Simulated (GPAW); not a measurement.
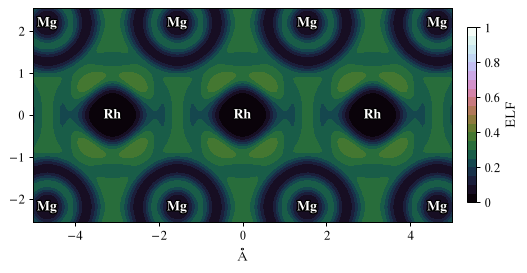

*MgRh. ELF on the (011) plane of the conventional cell.*

Space group Pm-3m; computed pressure about −6 GPa in this cell.

Theory: GPAW Kohn-Sham DFT of a periodic cell, LDA, GPAW PAW data sets (gpaw-data 1.2.1) in GPAW.

Core electrons are frozen (PAW), and the valence fields are smoothed inside the atomic spheres.

The calculation's input:

```
from ase.dft.bandgap import bandgap
from ase.io import read, write
from ase.units import Bohr, GPa
from gpaw import GPAW, PW
from gpaw.elf import elf_from_dft_calculation

atoms = read('MgRh.xyz')

calc = GPAW(mode=PW(800),
            xc='LDA',
            kpts={'size': (9, 9, 9), 'gamma': True},
            occupations={'name': 'methfessel-paxton', 'order': 0, 'width': 0.05},
            nbands=24,
            convergence={'density': 1e-05, 'energy': 1e-05},
            maxiter=150,
            txt='gpaw.txt')
atoms.calc = calc
energy = atoms.get_potential_energy()
forces = atoms.get_forces()
stress = atoms.get_stress()
calc.write('gs.gpw')
write('result.traj', atoms)
print(f'Energy: {energy:.6f} eV')
print('Forces (eV/A):')
print(forces.round(4))
print('Stress (GPa):', (stress / GPa).round(3))
print('Fermi level:', round(calc.get_fermi_level(), 4), 'eV')
print(f'Gap: {bandgap(calc)[0]:.4f} eV, direct: {bandgap(calc, direct=True)[0]:.4f} eV')

# fields on the real-space grid
write('density.cube', atoms, data=calc.get_pseudo_density() * Bohr**3)
write('potential.cube', atoms, data=calc.get_electrostatic_potential())
write('elf.cube', atoms, data=elf_from_dft_calculation(calc).data)
```

Run with:

```sh
OMP_NUM_THREADS=1 python run.py
```

Below, planes, directions and counts refer to the conventional cell (a = 3.10 Å, b = 3.10 Å, c = 3.10 Å, α = 90.00°, β = 90.00°, γ = 90.00°).

What does the map show?

The section cuts through Rh and Mg sites. Mg–Rh (2.68 Å): the ELF is about 0.30 at the midpoint.

Run time: the LDA single point behind this (2 atoms in its input) took 26 s (wall time) on one thread of Arm Neoverse V1. The host was shared with other jobs.
